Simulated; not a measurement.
**A series of single points on Ba**

System: Ba (1 atom in the cell).
Method: DFT PBEsol, scalar-relativistic, plane waves, PAW, no spin polarisation.

The 5 runs differ only in the geometry, by a strain of the cell at fixed fractional positions. Against run 3, the strain is εxx = η and εyy = η. The structure derives from an entry of the Crystallography Open Database.

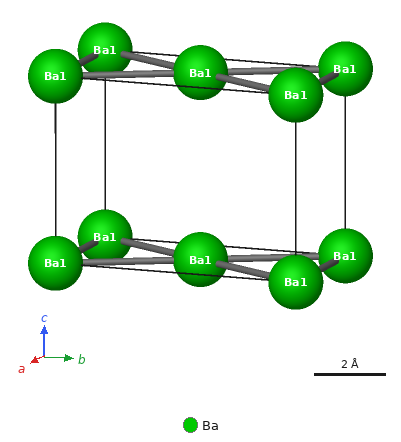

Figure 1. The structure of run 3 (ball-and-stick view of the cell 2 times as large as that of the calculation, set on its symmetry axes, seen slightly off an axis; atoms are numbered from 1 in the order of the input). An atom can appear more than once, as a periodic image.

### Input of run 3
```yaml
crystal:
  lattice:
    - [1.955, -3.65, 0.0]
    - [1.955, 3.65, 0.0]
    - [0.0, 0.0, 5.415]
  atoms:
    - { symbol: Ba, position: [0.0, 0.0, 0.0] }
basis:
  ecutwfc: 420
kpoints:
  mp_grid: { grid: [14, 14, 8] }
hamiltonian:
  xc: pbesol
scf:
  occupations: { method: gaussian, width: 0.15 }
output:
  forces: true
  stress: true
  eigenvalues: true
```

Command:
```bash
dft run input.yaml --threads 1 --pin off --max-ram 2560MiB --backend cpu --events-out ev --progress --plain --runs-dir out
```

Run 2 differs from it as follows:
```diff
-    - [1.955, -3.65, 0.0]
-    - [1.955, 3.65, 0.0]
+    - [1.906125, -3.55875, 0.0]
+    - [1.906125, 3.55875, 0.0]
```

### Results, with one run withheld

| run | strain parameter η (%) | free energy per atom, from the lowest run given (meV) | pressure (GPa) |
| --- | --- | --- | --- |
| 1 | −5.0000 | 115.59 | 0.69 |
| 2 | −2.5000 | ? | ? |
| 3 | 0.0000 | 29.34 | −0.09 |
| 4 | 2.5000 | 8.34 | −0.39 |
| 5 | 5.0000 | 0.00 | −0.66 |

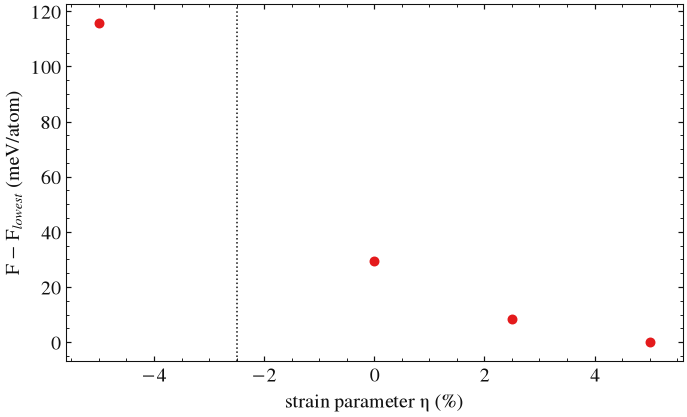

Figure 2. Free energy per atom of the runs given; the dotted line marks run 2.

Fit the runs given and predict run 2.

A quadratic polynomial in the coordinate, fitted to the 4 runs given, misses them by at most 0.46 meV per atom. With x = η − 0.6250, it reads F = 22.912 − 10.128 x + 1.1268 x² (meV per atom). At run 2 it gives 65.57 meV per atom, and the run itself gives 64.51. The fit has no minimum inside this range. The fit misses that run by 1.06 meV per atom.

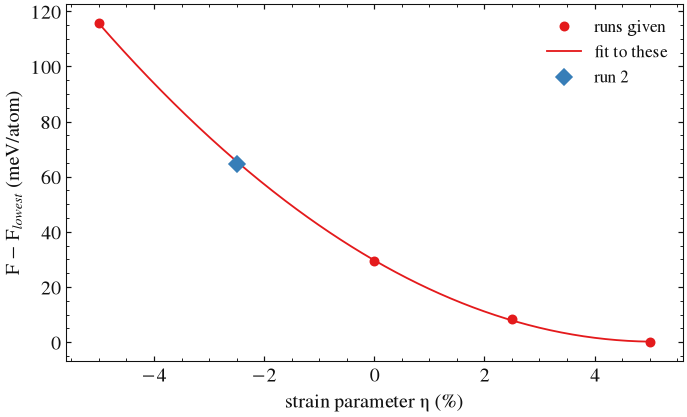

Figure 3. The fit and the withheld run.

### Output, shortened to warnings, some set-up lines, iterations and results (run 2)
```
Basis set: ecut = 420 eV, 1443 PW (Γ), exchange–correlation on 54×54×80 points (8 copies of the dense FFT grid, shifted against one another)
Symmetry: 8 space group operations
k-points: 285 of 1568
Initial density: superposition of atomic densities (neutral atoms: chi_scale 0, normalization atom), corrected by the library's trained network
[...]
SCF iter   1: F=—  HF=-5862.039148 eV  |F-HF|=—  |Δ(HF+E_count)|=         —  Δρ=1.81e-3  dr2=6.40e-3  ethr=1.77e-3  ⟨swp⟩=7.4  Hψ=24273  notcnv=0
SCF iter   2: F=—  HF=-5862.038964 eV  |F-HF|=—  |Δ(HF+E_count)|=   1.84e-4  Δρ=1.10e-3  dr2=2.79e-3  ethr=6.40e-5  ⟨swp⟩=1.0  Hψ=4860  notcnv=0
SCF iter   3: F=—  HF=-5862.038708 eV  |F-HF|=—  |Δ(HF+E_count)|=   2.56e-4  Δρ=3.37e-4  dr2=1.71e-4  ethr=2.79e-5  ⟨swp⟩=2.0  Hψ=3064  notcnv=0
SCF iter   4: F=—  HF=-5862.038653 eV  |F-HF|=—  |Δ(HF+E_count)|=   5.51e-5  Δρ=1.21e-4  dr2=3.37e-5  ethr=1.71e-6  ⟨swp⟩=2.7  Hψ=4132  notcnv=0
SCF iter   5: F=—  HF=-5862.038650 eV  |F-HF|=—  |Δ(HF+E_count)|=   3.33e-6  Δρ=4.52e-5  dr2=1.06e-6  ethr=3.37e-7  ⟨swp⟩=1.3  Hψ=2795  notcnv=0
SCF iter   6: F=-5862.038650 eV  HF=-5862.038650 eV  |F-HF|=1.98e-8  |Δ(HF+E_count)|=   4.61e-7  Δρ=8.96e-6  dr2=6.04e-8  ethr=1.00e-9  ⟨swp⟩=4.1  Hψ=16770  notcnv=0
SCF 1 converged in 6 iterations: F = -5862.038650 eV  dr2 = 6.04e-8
SCF converged after 6 iterations
Free energy (F): -5862.038650 eV
Harris-Foulkes:  -5862.038650 eV  (|F-HF|=1.98e-8)
Internal energy: -5862.008908 eV  (E = F + TS)
E sigma→0 (E₀):  -5862.023779 eV
Entropy (-TS):   -0.029743 eV (-29.743 meV/atom)
Fermi energy:    4.490139 eV
--- Per-component energies (eV) ---
  E_band       = -98.737143
  E_kinetic    = 167.241662
  E_local      = -480.375814  (includes V_loc(G=0)·N_el)
  E_nonlocal   = 58.710090
  E_hartree    = 163.019010
  E_xc         = -165.079115
  E_vxc        = -133.321525  (∫ρ·V_xc dr)
  E_paw        = -5140.570217  (= ΣΔE_a)
  E_vpaw       = -37.031339  (= ΣTr[D̂ρ^β])
  E_aug_tail   = -0.000002  (compensation charges beyond the density's cutoff)
  E_ewald      = -465.105955
  E_core_change = 0.151433  (= ΣΔE_core)
  E_smearing   = -0.029743  (= −TS)
  E_closure    = -0.000000  (closes the sum)
  Σ components = -5862.038650   (vs F -5862.038650, Δ=0.00e0)
--- Forces (eV/Å), atoms counted from 1 ---
  atom   1  Ba     0.00000000     0.00000000     0.00000000
  max |Σ_I F_I| component: 0.00e0 eV/Å
--- Stress (GPa, compression-positive) ---
        2.662294       0.000000       0.000000
        0.000000       0.983805       0.000000
        0.000000       0.000000      -2.833639
  P = ⅓ Tr σ = 0.2708 GPa (2.708 kbar)
```

Timing: 5 timed runs behind this (PBEsol single point) took 12 to 15 s of wall time each (median 13 s), on one thread of Arm Neoverse V1. The hosts were shared, so the times are rough. The program was a development build.
